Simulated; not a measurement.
# CuNi3: parallel and opposed starts, part 2 of 2

Does CuNi3 prefer parallel or opposed moments?

Plane-wave spin-polarised DFT; first run at LDA; each input names its own settings.

So far. Step 2 (Order 1, typed as ferro +++): The run ends ferromagnetic, with moments up to 0.466 μB. Step 4 (Run 3 (antiferro q=(1/2,1/2,1/2) +−−++−)): The run ends non-magnetic by the rule used here (no moment over 0.15 μB; the largest is 0.000), 5.60 meV an atom above the first run in free energy.

## Step 5: Start 4: antiferro q=(0,0,1/2) +−+−+−

Level of this step: LDA; plane-wave spin-polarised DFT, collinear, default PAW files, self-consistent single point.

This order needs a doubled cell of 8 atoms.

This run holds the same structure in another cell (a 8.533 → 4.267 Å, b 6.938 → 4.267 Å, c 3.512 → 8.533 Å, α 90.0 → 131.4°, β 65.7 → 131.4°, γ 35.6 → 71.2°).

Input file input.yaml:

```yaml
crystal:
  lattice:
    - [-1.75621184, 1.75621184, 3.46917857]
    - [1.75621184, -1.75621184, 3.46917857]
    - [3.51242368, 3.51242368, -6.93835714]
  atoms:
    - { symbol: Cu, position: [0.0, 0.0, 0.0] }
    - { symbol: Cu, position: [0.0, 0.0, 0.5] }
    - { symbol: Ni, position: [0.75, 0.25, 0.25], spin: 1.0 }
    - { symbol: Ni, position: [0.75, 0.25, 0.75], spin: -1.0 }
    - { symbol: Ni, position: [0.25, 0.75, 0.25], spin: 1.0 }
    - { symbol: Ni, position: [0.25, 0.75, 0.75], spin: -1.0 }
    - { symbol: Ni, position: [0.5, 0.5, 0.0], spin: 1.0 }
    - { symbol: Ni, position: [0.5, 0.5, 0.5], spin: -1.0 }
magnetization:
  spin_polarized: true
kpoints:
  mp_grid: { grid: [18, 18, 9] }
hamiltonian:
  xc: lda
scf:
  occupations: { method: fermi_dirac, width: 0.1 }
  lower_state_search: "off"
checkpoint:
  write: ground.run
  compress: false
  write_wavefunctions: false
  write_every: 100000
```

On the command line:

```bash
$ dft run input.yaml --threads 2 --pin off --max-ram 5120MiB --backend cpu --events-out ev --progress --plain --runs-dir out
```

Numbers of over 12 decimals in the logs are rounded to 6 here.

What it wrote:

```text
Engine: dft, aarch64-unknown-linux-gnu
Pseudopotentials: kind: paw
Pseudopotential: Cu, paw, valence charge 19, recommended cutoff 420 eV (normal), Cu.paw
Pseudopotential: Ni, paw, valence charge 18, recommended cutoff 420 eV (normal), Ni.paw
Functional definition: SPW92
  exchange = slater_x
  correlation = pw_c
Crystal: 8 atoms, lattice volume = 85.599 Å³
Basis set: ecut = 420 eV, 1659 PW (Γ)
Bands: 92, of which v1, the nominal top of the filled ones, is band 73 counted from 1 (72 counted from 0)
Symmetry: 4 space group operations
[...]
SCF iter  15: F=—  HF=-47751.503524 eV  |F-HF|=—  |Δ(HF+E_count)|=   7.84e-3  Δρ=3.68e-3 (↑3.68e-3 ↓3.68e-3)  dr2=2.80e-2  dr2_m=2.03e-3  M=0.000 μB ∫|m|=0.204 μB  β_m=0.71  ethr=3.37e-6  ⟨swp⟩=2.0  Hψ=71806  notcnv=0  defer=3801
SCF iter  16: F=—  HF=-47751.500113 eV  |F-HF|=—  |Δ(HF+E_count)|=   3.41e-3  Δρ=1.15e-3 (↑1.15e-3 ↓1.15e-3)  dr2=1.23e-3  dr2_m=5.00e-4  M=0.000 μB ∫|m|=0.098 μB  β_m=0.84  ethr=3.37e-6  ⟨swp⟩=2.1  Hψ=56770  notcnv=0  defer=3801
Error: SIGTERM received: cancelled by the caller after 16 completed SCF iterations
```

The job ended after 4.8 min (2 threads of Arm Neoverse V2, shared host; peak memory 3.4 GiB).

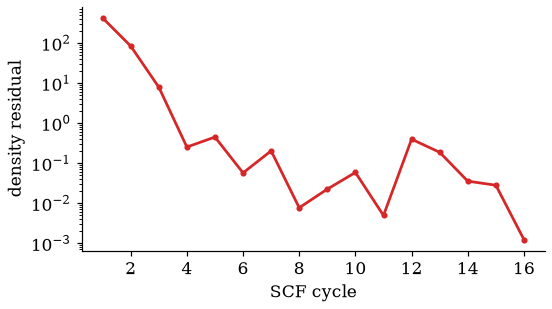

Residual by cycle in this run.

The run was cut off at its time limit.

After 16 cycles the residual stands at 0.0012.

The program's message: “Error: SIGTERM received: cancelled by the caller after 16 completed SCF iterations”

## Step 6: Order 5, typed as antiferro q=(0,1/2,0) +−+−−+

This order needs a doubled cell of 8 atoms.

This run holds the same structure in another cell (a 8.533 → 4.267 Å, b 6.938 → 8.533 Å, c 3.512 → 4.267 Å, α 90.0 → 131.4°, β 65.7 → 131.4°, γ 35.6 → 71.2°).

input.yaml, the sections that differ from step 5:

```yaml
crystal:
  lattice:
    - [-1.75621184, 1.75621184, 3.46917857]
    - [3.51242368, -3.51242368, 6.93835714]
    - [1.75621184, 1.75621184, -3.46917857]
  atoms:
    - { symbol: Cu, position: [0.0, 0.0, 0.0] }
    - { symbol: Cu, position: [0.0, 0.5, 0.0] }
    - { symbol: Ni, position: [0.75, 0.125, 0.5], spin: 1.0 }
    - { symbol: Ni, position: [0.75, 0.625, 0.5], spin: -1.0 }
    - { symbol: Ni, position: [0.25, 0.375, 0.5], spin: 1.0 }
    - { symbol: Ni, position: [0.25, 0.875, 0.5], spin: -1.0 }
    - { symbol: Ni, position: [0.5, 0.25, 0.0], spin: -1.0 }
    - { symbol: Ni, position: [0.5, 0.75, 0.0], spin: 1.0 }
kpoints:
  mp_grid: { grid: [18, 9, 18] }
# magnetization, hamiltonian, scf, checkpoint: as in step 5
```

What it wrote:

```text
Engine: dft, aarch64-unknown-linux-gnu
Pseudopotentials: kind: paw
Pseudopotential: Cu, paw, valence charge 19, recommended cutoff 420 eV (normal), Cu.paw
Pseudopotential: Ni, paw, valence charge 18, recommended cutoff 420 eV (normal), Ni.paw
Functional definition: SPW92
  exchange = slater_x
  correlation = pw_c
Crystal: 8 atoms, lattice volume = 85.599 Å³
Basis set: ecut = 420 eV, 1653 PW (Γ)
Bands: 92, of which v1, the nominal top of the filled ones, is band 73 counted from 1 (72 counted from 0)
Symmetry: 4 space group operations
[...]
SCF iter  12: F=—  HF=-47751.524924 eV  |F-HF|=—  |Δ(HF+E_count)|=   4.94e-2  Δρ=1.51e-2 (↑1.51e-2 ↓1.51e-2)  dr2=4.31e-1  dr2_m=4.53e-2  M=0.000 μB ∫|m|=0.620 μB  β_m=0.20  ethr=3.58e-6  ⟨swp⟩=4.0  Hψ=227181  notcnv=0  defer=11  recentre
SCF iter  13: F=—  HF=-47751.492730 eV  |F-HF|=—  |Δ(HF+E_count)|=   3.22e-2  Δρ=1.16e-2 (↑1.16e-2 ↓1.16e-2)  dr2=1.49e-1  dr2_m=6.14e-2  M=0.000 μB ∫|m|=0.666 μB  β_m=0.29  ethr=3.58e-6  ⟨swp⟩=4.0  Hψ=223238  notcnv=0
Error: SIGTERM received: cancelled by the caller after 13 completed SCF iterations
```

It took 4.7 min on 2 threads; peak memory 4.3 GiB.

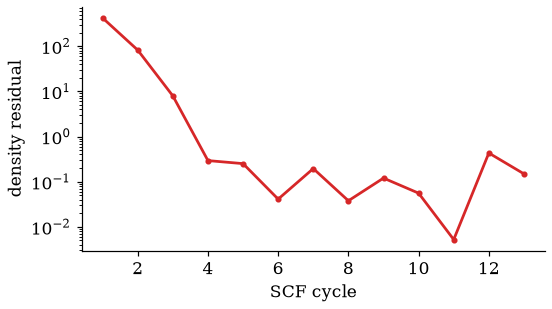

Residual by cycle in this run.

The run was cut off at its time limit.

After 13 cycles the residual stands at 0.15.

The program's message: “Error: SIGTERM received: cancelled by the caller after 13 completed SCF iterations”

## Step 7: Ranking

Lowest of the starts tried; no proof of the ground state; «order kept» is no where a typed moment turned over or fell under 0.15 μB. Ranking, by row:

```
                     typed order    final state  order kept  energy over the lowest (meV an atom)  energy (meV a magnetic atom)  largest moment (μB)  net moment (μB a cell)  atoms
                       ferro +++  ferromagnetic         yes                                     0                             0                0.466                   1.329      4
antiferro q=(1/2,1/2,1/2) +--++-   non-magnetic          no                                 5.603                         7.471                    0                       0      8
```

## Step 8: Summary of results

| Item | Value |
| --- | --- |
| lowest state found | ferromagnetic (typed ferro +++) |
| largest site moment in that state | 0.466 μB |
| net moment a cell in that state | 1.33 μB |
| next state | non-magnetic, 7.47 meV a magnetic atom higher |

In words: Of the runs that finished, the ferromagnetic state from the start «ferro +++» lies lowest, with moments up to 0.466 μB, 7.5 meV a magnetic atom below the next, a non-magnetic state. That difference is the free energy gained by forming the moments at this smearing; at zero width it is larger. 1 of 2 starts lost or turned typed moments, so their energies belong to the state reached, not the one typed. Not in the ranking, since the run did not finish: «antiferro q=(0,1/2,0) +−+−+−», «antiferro q=(0,0,1/2) +−+−+−» and «antiferro q=(0,1/2,0) +−+−−+». These are free energies at a smearing of 0.1 eV; extrapolated to zero width the step to the next state is 16.6 meV a magnetic atom.

To bear in mind: Only free energies at a smearing of 0.1 eV are compared; with states at the Fermi level the differences shift at zero width. Only 2 distinct end states were reached, which is no proof of the ground state: further patterns and wavevectors are not in the ranking. The cell is a computed entry of a database, at its computed volume; whether it is the phase that this substance takes at low temperature was not checked, so the results belong to this structure alone. The program's own search for lower states was off in the run that this rests on.

[Logs and program files are shortened in this print: banners, set-up blocks, solver, clock and traceback lines can be left out without a mark of their own.]

[Logs are printed without paths, hosts, clocks, repeated set-up lines and the standing remarks that a program may print on its own settings, such as how far it seeks lower states.]

[Hosts, paths, dates, database ids (printed as entryN), source tags and the programs' standing remarks are cut or masked in the printed files.]

[Where a cell is said to come from a database of computed structures, the database is the Materials Project.]
